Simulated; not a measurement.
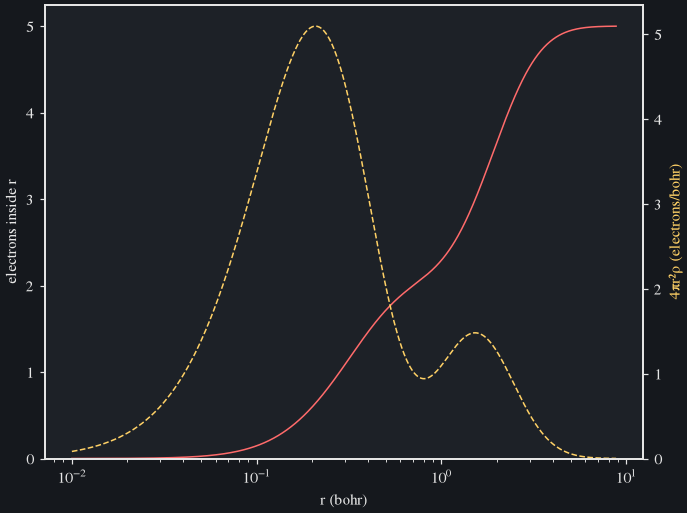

System: a free B atom, configuration [He] 2s2 2p1. The calculation used the in-house radial solver at this level: scalar-relativistic Kohn-Sham, PBE, spin-unpolarised, spherical densities, finite nucleus.

The plot shows the number of electrons inside radius r (solid) and the radial density 4πr²ρ (dashed).

**What does the plot show?**

The count levels off at 5 electrons. Half of them lie within 1.17 bohr, 90 % within 2.94 bohr and 99 % within 5.01 bohr. The radial density has a minimum at 0.804 bohr, where the count stands at 2.1; this parts the shells that the density resolves.

Run time: the run behind this took 0.07 s of wall time on one thread of Intel Xeon Platinum 8259CL. The host was shared with other jobs, which can slow a run.
